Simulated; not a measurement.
# Sn2PI: one candidate of a structure search, part 2 of 4

The task: take a trial cell of Sn2PI to zero force and stress.

DFT PBE, scalar-relativistic, plane waves, PAW. Earlier steps stand in the parts before.

## 3. A loose first relaxation

input.yaml

```yaml
crystal:
  lattice:
    - [4.16040831, 0.0, 0.0]
    - [-2.0802036, 3.60301867, 0.0]
    - [0.0, 0.0, 20.0]
  atoms:
    - { symbol: Sn, position: [0.0, 0.0, 0.43590671] }
    - { symbol: Sn, position: [0.0, 0.0, 0.57392688] }
    - { symbol: P, position: [0.66666667, 0.33333333, 0.63152436] }
    - { symbol: I, position: [0.66666667, 0.33333333, 0.36847564] }
  periodic: [true, true, false]
basis:
  ecutwfc: 420
kpoints:
  mp_grid: { grid: [6, 6, 1] }
hamiltonian:
  xc: pbe
scf:
  occupations: { method: gaussian, width: 0.1 }
  lower_state_search: "off"
output:
  forces: true
  stress: true
  eigenvalues: true
relax:
  adjacent_minimum: "off"
  f_tol: 0.04
  max_steps: 70
  cell: { stress_2d_tol: 0.16 }
```

Run with:

```bash
dft run input.yaml --threads 1 --pin off --max-ram 2560MiB --backend cpu --events-out ev --progress --plain --runs-dir out
```

The program printed:

```text
Warning: crystal.periodic: the lattice vector that does not repeat stood 0.000° off the slab's normal, 20.000 Å along it as the deck builds it. The run solves the slab on a vector along the normal, 34.322 Å long, with every atom where it was (on the deck's vector they left 14.74 Å outside them, and the widest stretch free of ions among them is 2.76 Å). A fractional position that the run reports is one of the run's cell, which starts as this one, and not of the deck's: it goes into a deck with that cell's vectors. The slab on that cell runs as it stands in a deck that lists each atom with its symbol and moment, types crystal.periodic and leaves out crystal.checkpoint, crystal.saddle_side, crystal.structure_sha256, crystal.space_group, crystal.setting, crystal.reduce_to_primitive, crystal.supercell, crystal.defects and each atom's wyckoff. Where those keys changed the vectors of the plane, lay the indices of each lattice_plane and lattice_line anew on these rows. Along the normal they count this vector already. An outside_sphere can name other atoms there (type this run's as sites). In the order of the run's atom list the slab is: crystal.lattice: [[4.16040831, 0.0, 0.0], [-2.0802036, 3.60301867, 0.0], [0.0, -0.0, 34.3219488]]; position: [0.0, 0.0, 0.25401046574604763]; position: [0.0, 0.0, 0.33443723335430187]; position: [0.6666666700000001, 0.33333333000000004, 0.3680002925707995]; position: [0.6666666700000001, 0.33333333000000004, 0.21471720160598806];
Warning: the atoms were moved onto the symmetric positions of the space group found under crystal.symmetry.tolerance 1.0e-5 (fractional; no operation is sought that the atoms, as they stand in a round, miss by more than twice it, and no atom is moved by as much as it), and the run uses the moved positions. Before a round's move an operation carried an atom to 2.08e-8 Å from where it should land, the largest such distance. Atom 2 (counting from 0) moved farthest, by 2.40e-8 Å; the longest move in fractions of the cell, of whichever atom, is 4.7e-4 of the tolerance, in 1 round. To run the atoms as typed, lower crystal.symmetry.tolerance until the operations that they miss are no longer found, or set crystal.symmetry.detect: false (a key that needs symmetry detection or time reversal refuses this as the deck is read). The cell that the run holds for the slab and the positions used, fractions of it, in the order of the run's atom list, to be typed as slab_cell_height_set says: crystal.lattice: [[4.160407954019775, -3.2042939947367523e-7, 0.0], [-2.0802036995098874, 3.6030191385026655, 0.0], [0.0, 0.0, 34.3219488]]; position: [-2.0679515313825692e-25, 3.70074342231036e-17, 0.25401046574604763]; position: [-2.0679515313825692e-25, 3.70074342231036e-17, 0.33443723335430187]; position: [0.6666666666666667, 0.33333333333333337, 0.3680002925707995]; position: [0.6666666666666667, 0.33333333333333337, 0.21471720160598806]; The lattice was moved too: crystal.lattice misses the space group found at crystal.symmetry.tolerance 1.0e-5 in a digit that the deck types, which is why this is a warning: making the lattice exact moves one of its numbers by a whole unit of that number's last typed decimal, or more. The operation that it misses by the most changes a squared length by the fraction 4.50e-7. The run uses the lattice that is a stretch of the typed one, with no rotation, onto the one that keeps every operation to a double's rounding (on a very oblique basis the stretch itself rounds by more); the deck's lattice vector that moved farthest moved by 4.79e-7 Å. To run the lattice as typed, set crystal.symmetry.tolerance under 1.42e-7, the least fraction by which an operation that the lattice misses changes a squared length (the same key also sets how far an atom may lie from its image, so lowering it can lose operations that the atoms keep only within it), or set crystal.symmetry.detect: false, as for the atoms. crystal.lattice made exact, in Å and degrees: [[4.160407954019775, -3.2042939947367523e-7, 0.0], [-2.0802036995098874, 3.6030191385026655, 0.0], [0.0, 0.0, 34.3219488]]. It is of the cell that the run set for the slab: pasted over the deck's crystal.lattice together with the atoms' positions on it (this notice's atoms.positions_frac where the atoms moved, else slab_cell_height_set's deck.positions_frac) it runs the same cell (given as lengths and angles, that cell in the form's own orientation, a rigid turn of the misfit's size from the one run here, for which a checkpoint.post_process_only pass over this run's state can be refused: where this run relaxes nothing, give such a pass this deck's own crystal.lattice, as typed; behind a relaxation, as crystal.lattice, the state's own cell, identity.cell in its checkpoint.json), and a matrix so pasted ends this notice, except on a very skew basis of the lattice, where the rounding of the pasted numbers themselves can read as a misfit: the cell is then moved again, and that move is told again. The lattice as run is in this notice's lattice.as_run_ang field (Run.prep()["deck_notices"] in Python, the deck_notice line of an events file, deck_notices of dft run --dry-run=json, or deck_notices in record.json in the deck's checkpoint.write directory).
Warning: RAYON_NUM_THREADS=1 ignored (pool sized by the plan → 1); use --threads N
crystal.periodic: the lattice vector that does not repeat stood 0.000° off the slab's normal, 20.000 Å along it as the deck builds it. The run solves the slab on a vector along the normal, 34.322 Å long, with every atom where it was (on the deck's vector they left 14.74 Å outside them, and the widest stretch free of ions among them is 2.76 Å). A fractional position that the run reports is one of the run's cell, which starts as this one, and not of the deck's: it goes into a deck with that cell's vectors. The slab on that cell runs as it stands in a deck that lists each atom with its symbol and moment, types crystal.periodic and leaves out crystal.checkpoint, crystal.saddle_side, crystal.structure_sha256, crystal.space_group, crystal.setting, crystal.reduce_to_primitive, crystal.supercell, crystal.defects and each atom's wyckoff. Where those keys changed the vectors of the plane, lay the indices of each lattice_plane and lattice_line anew on these rows. Along the normal they count this vector already. An outside_sphere can name other atoms there (type this run's as sites). In the order of the run's atom list the slab is: crystal.lattice: [[4.16040831, 0.0, 0.0], [-2.0802036, 3.60301867, 0.0], [0.0, -0.0, 34.3219488]]; position: [0.0, 0.0, 0.25401046574604763]; position: [0.0, 0.0, 0.33443723335430187]; position: [0.6666666700000001, 0.33333333000000004, 0.3680002925707995]; position: [0.6666666700000001, 0.33333333000000004, 0.21471720160598806];
Engine: dft, aarch64-unknown-linux-gnu
Pseudopotentials: kind: paw
Pseudopotential: Sn, paw, valence charge 14, recommended cutoff 420 eV (normal), Sn.paw
Pseudopotential: P, paw, valence charge 5, recommended cutoff 420 eV (normal), P.paw
Pseudopotential: I, paw, valence charge 17, recommended cutoff 420 eV (normal), I.paw
Functional definition: PBE
  parameter kappa = 0.804
  parameter beta = 0.06672455060314922
  exchange = pbe_x(kappa = kappa, mu = beta*pi^2/3)
  correlation = pbe_c(beta = beta)
Crystal: 4 atoms, lattice volume = 514.487 Å³
Basis set: ecut = 420 eV, 9889 PW (Γ), exchange–correlation on 60×60×480 points (8 copies of the dense FFT grid, shifted against one another)
Bands: 30, of which v1, the nominal top of the filled ones, is band 25 counted from 1 (24 counted from 0)
Symmetry: 6 space group operations
Space group: P3m1 (ITA 156), of the structure as read, at distance tolerance 8.0e-5 Å
k-points: 7 of 36 (time reversal used)
Non-local potential: Sn, projectors of the file, l = 0: 2, l = 1: 2, l = 2: 2, l = 3: 2
Non-local potential: P, projectors of the file, l = 0: 2, l = 1: 2, l = 2: 2
Non-local potential: I, projectors of the file, l = 0: 2, l = 1: 2, l = 2: 2, l = 3: 2
PAW form: soft (Blöchl's): semilocal exchange-correlation on the pseudo side does not see the compensation charge
PAW one-centre angular grid: Sn, 590 points (default); XC on 64 Gauss nodes
PAW one-centre angular grid: P, 110 points (default); XC on 64 Gauss nodes
PAW one-centre angular grid: I, 590 points (default); XC on 64 Gauss nodes
Initial density: superposition of atomic densities (neutral atoms: chi_scale 0, normalization atom), corrected by the library's trained network
Initial wavefunctions: pseudopotential atomic-orbital guess
Functional: x = pbe(κ = 0.804, μ = 0.2195149727645171), c = pbe(β = 0.06672455060314922)
SCF iter   1: F=—  HF=-20314.811536 eV  |F-HF|=—  |Δ(HF+E_count)|=         —  Δρ=1.91e-3  dr2=8.94e-2  ethr=1.77e-3  ⟨swp⟩=15.6  Hψ=1585  notcnv=0
preconditioner: auto → LDOS  [metal: Δε(μ)=0.071 eV  Ē_g=7.043 eV  σ=0.100 eV  W_gap=0.37  n_scr=62 (ndim 8)  ℏωp=6.9 eV  f_vac=0.732  D(μ)=2.75/eV (n_scr^D=10)  β→1.0]
SCF iter   2: F=—  HF=-20314.806734 eV  |F-HF|=—  |Δ(HF+E_count)|=   4.80e-3  Δρ=1.06e-3  dr2=3.19e-2  ethr=1.79e-4  ⟨swp⟩=3.3  Hψ=510  notcnv=0  defer=1
SCF iter   3: F=—  HF=-20314.806047 eV  |F-HF|=—  |Δ(HF+E_count)|=   6.88e-4  Δρ=7.85e-4  dr2=1.10e-2  ethr=6.38e-5  ⟨swp⟩=2.9  Hψ=381  notcnv=0  defer=1
SCF iter   4: F=—  HF=-20314.804157 eV  |F-HF|=—  |Δ(HF+E_count)|=   1.89e-3  Δρ=1.73e-4  dr2=4.45e-4  ethr=2.19e-5  ⟨swp⟩=2.7  Hψ=370  notcnv=0  defer=1
SCF iter   5: F=—  HF=-20314.804142 eV  |F-HF|=—  |Δ(HF+E_count)|=   1.43e-5  Δρ=8.37e-5  dr2=1.21e-4  ethr=8.91e-7  ⟨swp⟩=3.4  Hψ=489  notcnv=0  defer=1
SCF iter   6: F=—  HF=-20314.804133 eV  |F-HF|=—  |Δ(HF+E_count)|=   9.04e-6  Δρ=2.27e-5  dr2=1.63e-5  ethr=2.43e-7  ⟨swp⟩=2.4  Hψ=346  notcnv=0  defer=1
SCF iter   7: F=—  HF=-20314.804029 eV  |F-HF|=—  |Δ(HF+E_count)|=   1.05e-4  Δρ=9.70e-6  dr2=1.43e-6  ethr=3.25e-8  ⟨swp⟩=2.4  Hψ=336  notcnv=0  defer=1
SCF iter   8: F=—  HF=-20314.804029 eV  |F-HF|=—  |Δ(HF+E_count)|=   4.68e-7  Δρ=3.78e-6  dr2=1.76e-7  ethr=2.87e-9  ⟨swp⟩=3.4  Hψ=395  notcnv=0  defer=1
SCF iter   9: F=-20314.804029 eV  HF=-20314.804029 eV  |F-HF|=1.37e-8  |Δ(HF+E_count)|=   4.46e-8  Δρ=1.50e-6  dr2=2.54e-8  ethr=2.00e-10  ⟨swp⟩=13.7  Hψ=1219  notcnv=0
SCF 1 converged in 9 iterations: F = -20314.804029 eV  dr2 = 2.54e-8
relax step   1: F+E_penalty+E_count = -20314.80402926 eV  Δ(F+E_penalty+E_count) = +0.000e0 eV  max|allowed force component| = 2.918e0 eV/Å  Δτ_max = 0.0000 Å  P = +6.584 N/m  Ω = 514.487 Å³  fix = [c, alpha, beta]  reactions: c +0.000 N/m  (9 SCF iters, dr2 threshold 1.00e-7 eV, accepted)
[... from here on, the SCF cycles and remarks between the steps are left out ...]
relax step   2: F+E_penalty+E_count = -20315.56798238 eV  Δ(F+E_penalty+E_count) = -7.640e-1 eV  max|allowed force component| = 1.933e0 eV/Å  Δτ_max = 0.1950 Å  P = +2.698 N/m  Ω = 521.472 Å³  energy of the carried Pulay correction = -3.184e-4 eV  fix = [c, alpha, beta]  reactions: c +0.000 N/m  (11 SCF iters, dr2 threshold 4.00e-7 eV, accepted)
relax step   3: F+E_penalty+E_count = -20316.00097018 eV  Δ(F+E_penalty+E_count) = -4.330e-1 eV  max|allowed force component| = 1.232e0 eV/Å  Δτ_max = 0.1928 Å  P = -0.174 N/m  Ω = 521.779 Å³  energy of the carried Pulay correction = -3.322e-4 eV  fix = [c, alpha, beta]  reactions: c -0.000 N/m  (11 SCF iters, dr2 threshold 4.00e-7 eV, accepted)
relax step   4: F+E_penalty+E_count = -20316.22187162 eV  Δ(F+E_penalty+E_count) = -2.209e-1 eV  max|allowed force component| = 3.988e-1 eV/Å  Δτ_max = 0.1948 Å  P = -1.169 N/m  Ω = 514.740 Å³  energy of the carried Pulay correction = -1.160e-5 eV  fix = [c, alpha, beta]  reactions: c -0.000 N/m  (10 SCF iters, dr2 threshold 4.00e-7 eV, accepted)
relax step   5: F+E_penalty+E_count = -20316.34849931 eV  Δ(F+E_penalty+E_count) = -1.266e-1 eV  max|allowed force component| = 3.602e-1 eV/Å  Δτ_max = 0.1878 Å  P = -1.870 N/m  Ω = 501.427 Å³  energy of the carried Pulay correction = +6.069e-4 eV  fix = [c, alpha, beta]  reactions: c -0.000 N/m  (10 SCF iters, dr2 threshold 4.00e-7 eV, accepted)
relax step   6: F+E_penalty+E_count = -20316.40115205 eV  Δ(F+E_penalty+E_count) = -5.265e-2 eV  max|allowed force component| = 2.768e-1 eV/Å  Δτ_max = 0.1008 Å  P = -1.089 N/m  Ω = 483.567 Å³  energy of the carried Pulay correction = +1.463e-3 eV  fix = [c, alpha, beta]  reactions: c -0.000 N/m  (9 SCF iters, dr2 threshold 4.00e-7 eV, accepted)
relax step   7: F+E_penalty+E_count = -20316.41854188 eV  Δ(F+E_penalty+E_count) = -1.739e-2 eV  max|allowed force component| = 7.189e-2 eV/Å  Δτ_max = 0.0402 Å  P = -0.242 N/m  Ω = 473.579 Å³  energy of the carried Pulay correction = +1.955e-3 eV  fix = [c, alpha, beta]  reactions: c -0.000 N/m  (8 SCF iters, dr2 threshold 4.00e-7 eV, accepted)
relax step   8: F+E_penalty+E_count = -20316.42022023 eV  Δ(F+E_penalty+E_count) = -1.678e-3 eV  max|allowed force component| = 4.039e-2 eV/Å  Δτ_max = 0.0247 Å  P = -0.011 N/m  Ω = 470.637 Å³  energy of the carried Pulay correction = +2.102e-3 eV  fix = [c, alpha, beta]  reactions: c -0.000 N/m  (8 SCF iters, dr2 threshold 3.23e-7 eV, accepted)
relax step   9: F+E_penalty+E_count = -20316.42034852 eV  Δ(F+E_penalty+E_count) = -1.283e-4 eV  max|allowed force component| = 4.482e-3 eV/Å  Δτ_max = 0.0063 Å  P = +0.003 N/m  Ω = 470.793 Å³  energy of the carried Pulay correction = +2.094e-3 eV  fix = [c, alpha, beta]  reactions: c +0.000 N/m  (5 SCF iters, dr2 threshold 1.02e-7 eV, accepted)
relax step  10: F+E_penalty+E_count = -20316.41885316 eV  Δ(F+E_penalty+E_count) = +1.495e-3 eV  max|allowed force component| = 5.250e-3 eV/Å  Δτ_max = 0.0000 Å  P = -0.007 N/m  Ω = 470.793 Å³  fix = [c, alpha, beta]  reactions: c -0.000 N/m  stress off target by 7.01e-3 N/m on what of the cell is left free  SCF on the basis re-selected at this cell (its energy is not comparable with the rows above)  (8 SCF iters)
basis re-selected at this cell: Δ(F+E_penalty+E_count) = +1.495e-3 eV, ΔP = -0.010 N/m vs the last step (what re-selecting the basis moved, of the pressure what is left beyond the Pulay correction that the steps carried, after the strain that the cell walked since its last selection, with what the two solves' SCF thresholds leave and, on support functions, any second-order correction that the steps lacked; it is no measure of the basis error at this ecutwfc). The dense FFT grid was sized anew with the basis: this SCF ran on 27×27×240 points, the steps before it on 30×30×240, so part of this shift can come from that change (see relax.cell in the input reference). This SCF's stress stands 7.01e-3 N/m from its target on what of the cell is left free (relax.cell.stress_2d_tol is 1.60e-1 N/m) and its largest allowed force component is 5.25e-3 eV/Å (relax.f_tol is 4.00e-2 eV/Å): within both
SCF converged after 8 iterations
Free energy (F): -20316.418853 eV
Harris-Foulkes:  -20316.418853 eV  (|F-HF|=3.64e-11)
Internal energy: -20316.393059 eV  (E = F + TS)
E sigma→0 (E₀):  -20316.405956 eV
Entropy (-TS):   -0.025794 eV (-6.449 meV/atom)
Fermi energy:    -4.963627 eV
--- Per-component energies (eV) ---
  E_band       = -1229.551271
  E_kinetic    = 627.382779
  E_local      = -98066.973164  (includes V_loc(G=0)·N_el)
  E_nonlocal   = -122.162191
  E_hartree    = 48920.200408
  E_xc         = -952.017033
  E_vxc        = -377.526870  (∫ρ·V_xc dr)
  E_paw        = -13655.881593  (= ΣΔE_a)
  E_vpaw       = -1130.672590  (= ΣTr[D̂ρ^β])
  E_aug_tail   = -0.000016  (compensation charges beyond the density's cutoff)
  E_ewald      = 42933.057752
  E_smearing   = -0.025794  (= −TS)
  E_closure    = -0.000000  (closes the sum)
  Σ components = -20316.418853   (vs F -20316.418853, Δ=0.00e0)
--- Forces (eV/Å), atoms counted from 1 ---
  atom   1  Sn    -0.00000000    -0.00000000    -0.00171615
  atom   2  Sn     0.00000000    -0.00000000    -0.00403084
  atom   3  P     -0.00000000     0.00000000     0.00525010
  atom   4  I      0.00000000    -0.00000000     0.00049710
  max |Σ_I F_I| component: 2.10e-7 eV/Å
--- 2D stress c σ (N/m, compression-positive) ---
       -0.007009      -0.000000      -0.000000
       -0.000000      -0.007009      -0.000000
       -0.000000      -0.000000      -0.000000
  P = ½ c Tr σ = -0.0070 N/m
--- Band table (eV; the first three rows and the last of 7) ---
  k-point 0: bands = ["-50.2057", "-50.1870", "-50.1870", "-50.1344", "-50.1344", "-26.7115", "-26.7115", "-26.6985", "-26.6810", "-26.6810", "-26.1934", "-26.1934", "-26.1712", "-26.1439", "-26.1439", "-18.3198", "-16.6028", "-12.8047", "-9.9729", "-7.5615", "-6.1118", "-6.1118", "-5.7780", "-5.7780", "-4.7778", "-3.7030", "-1.8485 (-1.8485°)", "-1.8485 (-1.8485°)", "-1.7153", "-1.0851"]
[... 3 lines left out ...]
  ° read free of the cell's end (the report's vacuum.weakly_bound_levels)
--- Relaxed structure (9 steps of the walk, 9 accepted, 1 SCFs on fresh bases) ---
  F+E_penalty+E_count = -20316.41885316 eV   max|allowed force component| = 5.250e-3 eV/Å   (the final SCF, on the basis selected at the relaxed cell)
  cell:  # Å, volume = 470.7929 Å³
    - [3.979822305438013, -3.065209194497225e-7, -1.8898338404770696e-81]
    - [-1.9899108872641034, 3.4466273723177303, -1.9748775976882417e-81]
    - [-1.559048774603836e-80, -2.7813629133882898e-80, 34.3219488]
  atoms:
    - { symbol: Sn, position: [-1.3023154212747298e-19, 3.7007434211521664e-17, 0.25358389557986655] }
    - { symbol: Sn, position: [3.94412160212387e-18, 3.700743457386849e-17, 0.34735612642389885] }
    - { symbol: P, position: [0.6666666666666667, 0.33333333333333337, 0.3805968107313945] }
    - { symbol: I, position: [0.6666666666666667, 0.33333333333333337, 0.18962836054197724] }
```

Wall time 4.1 min (1 thread of Arm Neoverse N1, shared host); peak memory 0.65 GiB.

Step by step:

| step | energy from step 1 (eV/cell) | largest force component (eV/Å) | area (Å²) |
| --- | --- | --- | --- |
| 1 | 0.0000 | 2.9175 | 14.990 |
| 2 | -0.7640 | 1.9326 | 15.194 |
| 3 | -1.1969 | 1.2318 | 15.202 |
| 4 | -1.4178 | 0.3988 | 14.997 |
| 5 | -1.5445 | 0.3602 | 14.610 |
| 6 | -1.5971 | 0.2768 | 14.089 |
| 7 | -1.6145 | 0.0719 | 13.798 |
| 8 | -1.6162 | 0.0404 | 13.712 |
| 9 | -1.6163 | 0.0045 | 13.717 |
| 10 | -1.6148 | 0.0053 | 13.717 |

Step 1 is the start. The plane-wave basis is chosen anew at step 10, where the geometry repeats and the energy can jump. The program itself set the box along c to 34.3 Å, to cut off the images.

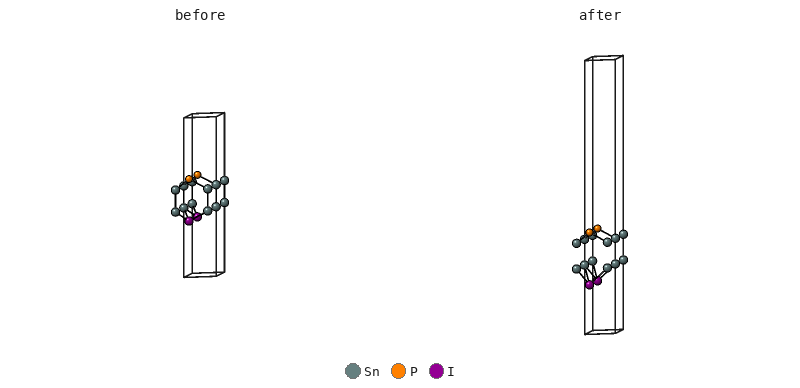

The sheet before (left) and after (right) the relaxation, at one scale.

```
                                               before          after
                                 a (Å)          4.160          3.980
                                 b (Å)          4.160          3.980
                                 γ (°)          120.0          120.0
                        area (Å²/atom)           3.75           3.43
thickness between outermost nuclei (Å)           5.26           6.55
                 shortest distance (Å)          2.664          2.565
                           layer group  p3m1 (No. 69)  p3m1 (No. 69)
```

(Continued in part 3 of 4.)
